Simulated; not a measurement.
## N_i (void) in Al2O3 (R-3c): charge-transition levels and formation energies

Wanted: the transition levels of a interstitial in Al2O3 (R-3c), from a cell of 80 host atoms with 1 N put in.

Method: place-levels on PBEsol runs: charge-transition levels and formation energies with image-charge correction and potential alignment at the atomic sites; PAW set soft_1.

**Measured values to reproduce.**

For Al2O3, alpha (corundum) (high-purity reference sample), “Multi-petahertz electron interference in Cr:Al2O3 solid-state material” (2018, pmc:5906618) quotes earlier work: band gap (optical band gap of host from absorption) 8.7 eV [literature value quoted for a high-purity sample; optical absorption edge, temperature …].

## Step 1: Set-up

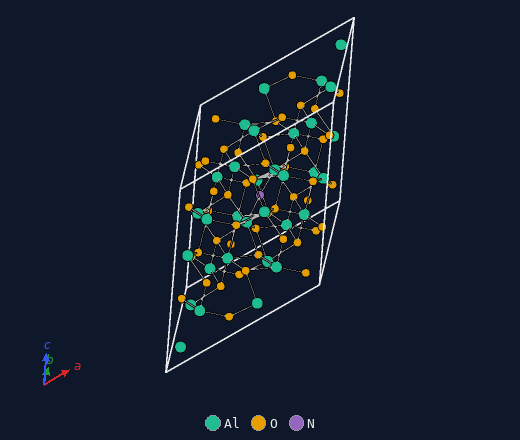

The starting structure, seen slightly off an axis (aluminium teal, oxygen orange, nitrogen purple). Bonds to atoms that aren't drawn are left out.

The cell holds 81 atoms: 32 Al, 48 O and 1 N. Its edges and angles: a = 10.278 Å, b = 10.278 Å, c = 10.278 Å, α = 55.3°, β = 55.3°, γ = 55.3°. It derives from Al2O3 (space group R-3c). Nearest the centre at fractional (0.495, 0.496, 0.009): N81 at 0.00 Å, Al63 at 1.93 Å, Al12 at 1.93 Å, O47 at 1.93 Å, O10 at 1.93 Å, O59 at 1.98 Å, O28 at 1.98 Å, O75 at 2.04 Å.

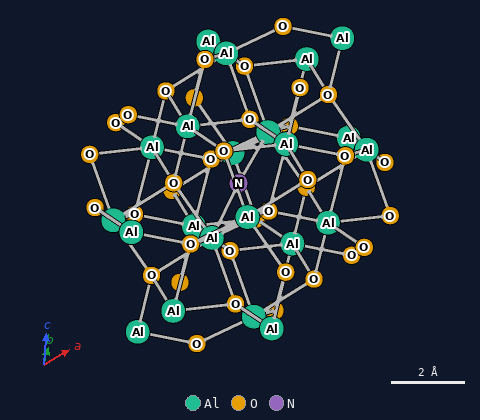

The atoms within 5 Å of the centre.

Structure file:

```xyz
81
Lattice="4.7733 2.7559 8.6752 -4.7733 2.7559 8.6752 0.0000 -5.5117 8.6752" Properties=species:S:1:pos:R:3 pbc="T T T"
Al    0.0000    0.0000    8.4317
Al    0.0000    0.0000   11.0876
Al    0.0000    0.0000    1.9253
Al    0.0000    0.0000    4.5811
O     0.9268   -1.3779    5.4220
O     1.6567    0.1137    7.5908
O    -1.6567   -0.1137    5.4220
O     0.7299    1.4916    5.4220
O    -0.7299   -1.4916    7.5908
O    -0.9268    1.3779    7.5908
Al    0.0000   -2.7559   12.7694
Al    0.0000   -2.7559   15.4252
Al    0.0000   -2.7559    6.2629
Al    0.0000   -2.7559    8.9188
O     0.9268   -4.1338    9.7597
O     1.6567   -2.6422   11.9285
O    -1.6567   -2.8696    9.7597
O     0.7299   -1.2642    9.7597
O    -0.7299   -4.2475   11.9285
O    -0.9268   -1.3779   11.9285
Al   -2.3867    1.3779   12.7694
Al   -2.3867    1.3779   15.4252
Al   -2.3867    1.3779    6.2629
Al   -2.3867    1.3779    8.9188
O    -1.4598    0.0000    9.7597
O    -0.7299    1.4916   11.9285
O    -4.0434    1.2642    9.7597
O    -1.6567    2.8696    9.7597
O    -3.1166   -0.1137   11.9285
O    -3.3135    2.7559   11.9285
Al   -2.3867   -1.3779   17.1070
Al   -2.3867   -1.3779   19.7628
Al   -2.3867   -1.3779   10.6005
Al   -2.3867   -1.3779   13.2564
O    -1.4598   -2.7559   14.0973
O    -0.7299   -1.2642   16.2661
O    -4.0434   -1.4916   14.0973
O    -1.6567    0.1137   14.0973
O    -3.1166   -2.8696   16.2661
O    -3.3135    0.0000   16.2661
Al    2.3867    1.3779   12.7694
Al    2.3867    1.3779   15.4252
Al    2.3867    1.3779    6.2629
Al    2.3867    1.3779    8.9188
O     3.3135    0.0000    9.7597
O     4.0434    1.4916   11.9285
O     0.7299    1.2642    9.7597
O     3.1166    2.8696    9.7597
O     1.6567   -0.1137   11.9285
O     1.4598    2.7559   11.9285
Al    2.3867   -1.3779   17.1070
Al    2.3867   -1.3779   19.7628
Al    2.3867   -1.3779   10.6005
Al    2.3867   -1.3779   13.2564
O     3.3135   -2.7559   14.0973
O     4.0434   -1.2642   16.2661
O     0.7299   -1.4916   14.0973
O     3.1166    0.1137   14.0973
O     1.6567   -2.8696   16.2661
O     1.4598    0.0000   16.2661
Al    0.0000    2.7559   17.1070
Al    0.0000    2.7559   19.7628
Al    0.0000    2.7559   10.6005
Al    0.0000    2.7559   13.2564
O     0.9268    1.3779   14.0973
O     1.6567    2.8696   16.2661
O    -1.6567    2.6422   14.0973
O     0.7299    4.2475   14.0973
O    -0.7299    1.2642   16.2661
O    -0.9268    4.1338   16.2661
Al    0.0000    0.0000   21.4446
Al    0.0000    0.0000   24.1004
Al    0.0000    0.0000   14.9382
Al    0.0000    0.0000   17.5940
O     0.9268   -1.3779   18.4349
O     1.6567    0.1137   20.6037
O    -1.6567   -0.1137   18.4349
O     0.7299    1.4916   18.4349
O    -0.7299   -1.4916   20.6037
O    -0.9268    1.3779   20.6037
N    -0.0052    2.6795    8.6753
```

Known beforehand: the electronic dielectric constant, (3.29, 3.29, 3.26), and the static one, (9.66, 9.66, 11.75), from a response run on this crystal (DFPT, PBEsol) at that run's own cell.

The cell's shortest repeat is 9.5 Å.

## Step 2: The runs of each charge state

A transition level is the Fermi level at which two charge states cost the same, so each charge needs its own total energy, at its own relaxed structure.

Each atom starts 0.05 Å or so off its site in a random direction. Forces are taken at one point at (¼, ¼, ¼). The cell holds 1 electron more than the neutral one, with a uniform background that keeps it neutral on the whole.

The sampling was tested on the host first: at the k-points planned (1x1x1 shifted 0.25 0.25 0.25) its energy lies 0.004 eV an atom from the dense-mesh value, under the bound of 0.02 eV set for this test; that bounds the host's error, not the defect's.

One of the inputs; charge, spin and start change from state to state.

Input file qm1.relax_smeared/input.yaml:

```yaml
crystal:
  lattice:
    - [2.38665266, 1.37793456, 4.33762254]
    - [-2.38665266, 1.37793456, 4.33762254]
    - [0.0, -2.75586912, 4.33762254]
  atoms:
    - { symbol: Al, position: [0.6479532, 0.6479532, 0.6479532] }
    - { symbol: Al, position: [0.8520468, 0.8520468, 0.8520468] }
    - { symbol: Al, position: [0.1479532, 0.1479532, 0.1479532] }
    - { symbol: Al, position: [0.3520468, 0.3520468, 0.3520468] }
    - { symbol: O, position: [0.44416831, 0.05583169, 0.75] }
    - { symbol: O, position: [0.94416831, 0.25, 0.55583169] }
    - { symbol: O, position: [0.05583169, 0.75, 0.44416831] }
    - { symbol: O, position: [0.75, 0.44416831, 0.05583169] }
    - { symbol: O, position: [0.25, 0.55583169, 0.94416831] }
    - { symbol: O, position: [0.55583169, 0.94416831, 0.25] }
  supercell: [2, 2, 2]
  defects:
    - { interstitial: { symbol: "N", position: [0.494839, 0.495925, 0.009237] } }
total_charge: -1
basis:
  ecutwfc: 420
  xc_grid: 2
hamiltonian:
  xc: pbesol
  pseudopotentials: { kind: paw, paw: { folder: soft_1 }, xc_functional: pbe }
kpoints:
  mp_grid: { grid: [1, 1, 1], shift: [0.25, 0.25, 0.25] }
scf:
  occupations: { method: fermi_dirac, width: 0.01 }
  max_iter: 60
output:
  forces: true
  charged_corrections: { epsilon: [3.29, 3.29, 3.26], static_epsilon: [9.66, 9.66, 11.75] }
relax:
  f_tol: 0.02
  max_steps: 80
  random_displacement: { amplitude: 0.05, seed: 6855 }
checkpoint:
  write: "../qm1.relax_smeared.run"
  compress: false
  write_wavefunctions: true
  write_every: 100000
```

Command:

```console
$ dft run input.yaml --threads 4 --pin off --max-ram 7536MiB --backend cpu --events-out ev --progress --plain --runs-dir out
```

Defect states can disperse in a cell of this size, so the energy is taken again at a 2×2×2 shifted mesh, on the relaxed structure.

The run of this state that the levels use, under PBEsol:

Input file qm1.point/input.yaml:

```yaml
crystal:
  checkpoint: "../qm1.relax_smeared.run"
  host: checkpoint
total_charge: -1
basis:
  ecutwfc: 420
  xc_grid: 2
hamiltonian:
  xc: pbesol
  pseudopotentials: { kind: paw, paw: { folder: soft_1 }, xc_functional: pbe }
kpoints:
  mp_grid: { grid: [2, 2, 2], shift: [0.5, 0.5, 0.5] }
scf:
  occupations: { method: fermi_dirac, width: 0.01 }
  max_iter: 60
output:
  forces: true
  eigenvalues: true
  charged_corrections:
    epsilon: [3.29, 3.29, 3.26]
    static_epsilon: [9.66, 9.66, 11.75]
    defect_position: [0.494839, 0.495925, 0.009237]
  eigenstates: { localisation: true }
  populations: true
  band_densities: [{ bands: [v1, v1] }, { bands: [c1, c1] }]
  write_density: true
  write_potential: true
  volumetric_format: npy
checkpoint:
  read: "../qm1.relax_smeared.run"
  write: "../qm1.point.run"
  compress: false
  write_wavefunctions: false
  write_every: 100000
```

Relaxations under PBEsol at one point at (¼, ¼, ¼); times on 4 threads of Arm Neoverse V1, shared host:

```
charge  moment (μB)  occupations        outcome  steps  largest displacement against the far atoms (Å)     time
    −1            0        fixed  not converged      1                                               -     64 s
    −1            0  fermi-dirac      converged     20                                            1.06  3.1 min
     0            1        fixed      converged     17                                            1.50  5.9 min
    +1            0        fixed      converged     17                                            0.84  2.5 min
    −1            2        fixed      converged      6                                            0.25  1.7 min
    +1            2        fixed      converged     17                                            1.37  5.1 min
```

Single points under PBEsol at a 2×2×2 shifted mesh; times on 4 threads of Arm Neoverse V1, shared host:

```
charge  moment (μB)  occupations    outcome     time
    −1            0  fermi-dirac  converged     69 s
     0            1  fermi-dirac  converged  2.3 min
    +1            0  fermi-dirac  converged     65 s
    −1            2  fermi-dirac  converged  2.3 min
    +1            2  fermi-dirac  converged  2.6 min
```

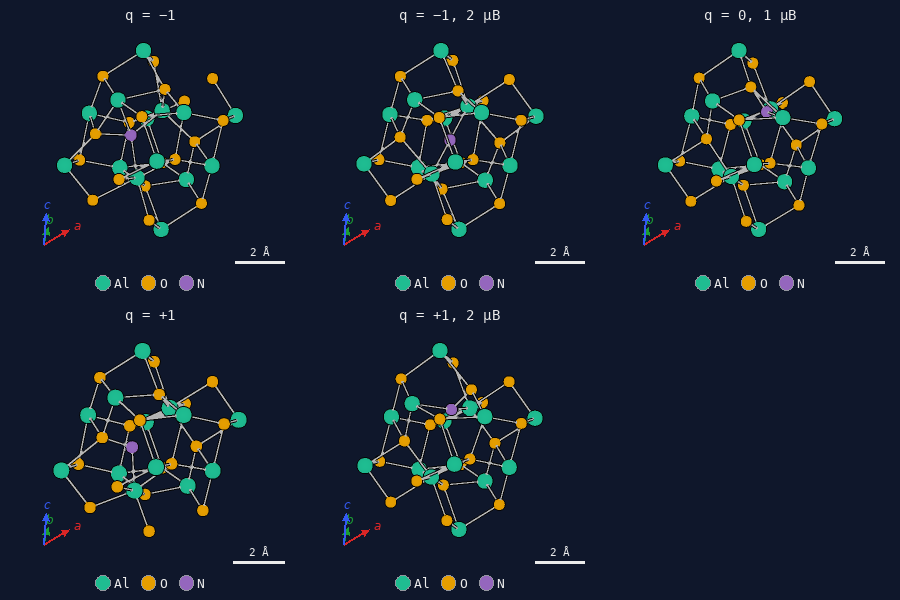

The structures near the centre after relaxation with PBEsol, by charge.

Distances (Å) from N81 to the nearest atoms after relaxation with PBEsol:

```
charge  moment (μB)       1.       2.       3.       4.       5.      6.
    −1            0   O 1.47  Al 1.79  Al 1.86  Al 2.15   O 2.32  O 2.35
    −1            2  Al 1.84  Al 1.84   O 2.23   O 2.23   O 2.23  O 2.23
     0            1   O 1.33  Al 1.80  Al 1.86   O 2.34   O 2.44  O 2.47
    +1            0   O 1.33  Al 1.80   O 2.11   O 2.29   O 2.34  O 2.37
    +1            2   O 1.27  Al 1.92  Al 2.08   O 2.35  Al 2.38  O 2.45
```

## Step 3: Levels against the band edges, PBEsol

A charged cell interacts with its images and the background, and its potential has another zero than the host's. place-levels removes the first by a point-charge model, screened by the static dielectric constant since the ions have relaxed around the charge, and the second by comparing potentials at atoms far from the defect.

The host is a run of the defect-free crystal in the same cutoffs, grids and k-points, so that basis and sampling errors cancel in part in the differences. The host is run in a cell of 10 atoms on a matching mesh. Its band edges are searched through the zone by a band path, so the gap is smaller than, or equal to, that on the mesh. Chemical potentials are energies per atom of N (N2 molecule), run with the same functional and cutoff.

Input file levels.point.yaml:

```yaml
host:
  run: host.point.run
states: [qm1.point.run, q0_M1.point.run, qp1.point.run, qm1_M2.point.run, qp1_M2.point.run]
geometry_from:
  qm1.point.run: qm1.relax_smeared.run
  q0_M1.point.run: q0_M1.relax.run
  qp1.point.run: qp1.relax.run
  qm1_M2.point.run: qm1_M2.relax.run
  qp1_M2.point.run: qp1_M2.relax.run
  host.point.run: host.relax.run
chemical_potentials:
  "N":
    energy: -378.476431
    dataset: "<sha256 of the dataset>"
epsilon: [3.29, 3.29, 3.26]
static_epsilon: [9.66, 9.66, 11.75]
vertical:
  - { from: qm1.point.run, to: qm1.point_neutral.run }
  - { from: qp1.point.run, to: qp1.point_neutral.run }
  - { from: qm1_M2.point.run, to: qm1_M2.point_neutral.run }
  - { from: qp1_M2.point.run, to: qp1_M2.point_neutral.run }
```

Command:

```console
$ dft place-levels levels.point.yaml -- --threads 4 --pin off --max-ram 7536MiB
```

Numbers of over 12 decimals in the logs are rounded to 6 here.

The program printed:

```text
[... repeated set-up lines and file paths are left out, and long positions are rounded to six places ...]
(+1/0) 1.722 eV above the valence edge, 4.317 eV under the conduction edge
(0/-1) 3.335 eV above the valence edge, 2.704 eV under the conduction edge
formation energy of charge +1: +5.446 eV with the Fermi level at the valence edge
formation energy of charge 0: +7.167 eV with the Fermi level at the valence edge
formation energy of charge -1: +10.502 eV with the Fermi level at the valence edge
vertical -1 to 0: no energy, since no alignment is typed
  the change from vertical[0].from (qm1.point.run) to vertical[0].to (qm1.point_neutral.run): by its potential at epsilon [3.29, 3.29, 3.26] it stands at 0.386 0.455 0.107, with an rms radius of about 1.8 Å (1.2 1.2 0.8 Å across the planes of the cell's [...]
vertical +1 to 0: no energy, since no alignment is typed
  the change from vertical[1].from (qp1.point.run) to vertical[1].to (qp1.point_neutral.run): by its potential at epsilon [3.29, 3.29, 3.26] it stands at 0.411 0.454 0.050, with an rms radius of about 1.8 Å (1.2 1.1 0.8 Å across the planes of the cell's [...]
vertical -1 to 0: no energy, since no alignment is typed
  the change from vertical[2].from (qm1_M2.point.run) to vertical[2].to (qm1_M2.point_neutral.run): by its potential at epsilon [3.29, 3.29, 3.26] it stands at 0.500 0.500 0.000, with an rms radius of about 2.1 Å (1.2 1.2 1.2 Å across the planes of the cell's [...]
vertical +1 to 0: no energy, since no alignment is typed
  the change from vertical[3].from (qp1_M2.point.run) to vertical[3].to (qp1_M2.point_neutral.run): by its potential at epsilon [3.29, 3.29, 3.26] it stands at 0.536 0.393 0.194, with an rms radius of about 1.5 Å (0.9 0.9 0.7 Å across the planes of the cell's [...]
  edges by pbesol, gap 6.038 eV; the host is sampled to repeats of 19.09 Å
  the defect's cells are sampled to repeats of 19.09 Å, like sampling
  charge +1: -44211.6993 eV with its correction of +0.357 eV, at epsilon [9.66, 9.66, 11.75], aligned at sites: +0.1278 eV, mean over 28 atomic sites at or beyond 4.77 Å from the defect at [0.4948, 0.4959, 0.0092], with +0.000000 for the charge's moments and [...]
  charge 0: +0.000 eV for its dipole among its images, +0.000 omitted
  charge -1: -44191.6325 eV with its correction of +0.041 eV, at epsilon [9.66, 9.66, 11.75], aligned at sites: +0.1881 eV, mean over 28 atomic sites at or beyond 4.77 Å from the defect at [0.4948, 0.4959, 0.0092], with +0.000000 for the charge's moments and [...]
  charge +1: states[2] (qp1.point.run) stands 0.386 eV higher, with a moment of 0.00 μB against 2.00
  charge -1: states[3] (qm1_M2.point.run) stands 1.419 eV higher, with a moment of 2.00 μB against 0.00
  of states[4] (qp1_M2.point.run): its displacements don't fall off away from the defect: farther atoms stand 0.024 Å off the host's places. [...]
  of states[1] (q0_M1.point.run): its alignment with the host at atomic sites is doubtful: the mean over the far sites moves by -0.0537 eV from their farther parts to their nearer, more than 0.05 eV. [...]
  of states[0] (qm1.point.run): its displacements don't fall off away from the defect: farther atoms stand 0.028 Å off the host's places. [...]
  of states[2] (qp1.point.run): its displacements don't fall off away from the defect: farther atoms stand 0.026 Å off the host's places. [...]
  of states[3] (qm1_M2.point.run): its displacements don't fall off away from the defect: farther atoms stand 0.02 Å off the host's places. [...]
  of vertical[0].from (qm1.point.run): its displacements don't fall off away from the defect: farther atoms stand 0.028 Å off the host's places. [...]
  of vertical[0].to (qm1.point_neutral.run): its displacements don't fall off away from the defect: farther atoms stand 0.028 Å off the host's places. [...]
  of vertical[1].from (qp1.point.run): its displacements don't fall off away from the defect: farther atoms stand 0.026 Å off the host's places. [...]
  of vertical[1].to (qp1.point_neutral.run): its displacements don't fall off away from the defect: farther atoms stand 0.026 Å off the host's places. [...]
  of vertical[2].from (qm1_M2.point.run): its displacements don't fall off away from the defect: farther atoms stand 0.02 Å off the host's places. [...]
  vertical[2].to (qm1_M2.point_neutral.run): levels filled in part (TS 0.010 eV): its energy is of no whole electron's
  of vertical[2].to (qm1_M2.point_neutral.run): its displacements don't fall off away from the defect: farther atoms stand 0.02 Å off the host's places. [...]
  of vertical[3].from (qp1_M2.point.run): its displacements don't fall off away from the defect: farther atoms stand 0.024 Å off the host's places. [...]
  of vertical[3].to (qp1_M2.point_neutral.run): its displacements don't fall off away from the defect: farther atoms stand 0.024 Å off the host's places. [...]
```

Run time: 0.68 s. Hardware: 4 threads of Arm Neoverse V1, shared host.

(Continued in part 2 of 2.)

[Logs are printed without paths, hosts, clocks, repeated set-up lines and the standing remarks that a program may print on its own settings, such as how far it seeks lower states.]

[Hosts, paths, dates, database ids (printed as entryN), source tags and the programs' standing remarks are cut or masked in the printed files.]

[Where a table of states has a column of steps, it counts the stored structures, which are thinned; the runs took as many ionic steps or more.]

[A defect's name tells the site on which it was built; relaxed atoms can leave that site.]

[For some hosts the program warned that the k-mesh of the response run may be too coarse for force constants and the static dielectric constant; such warnings are not shown here.]
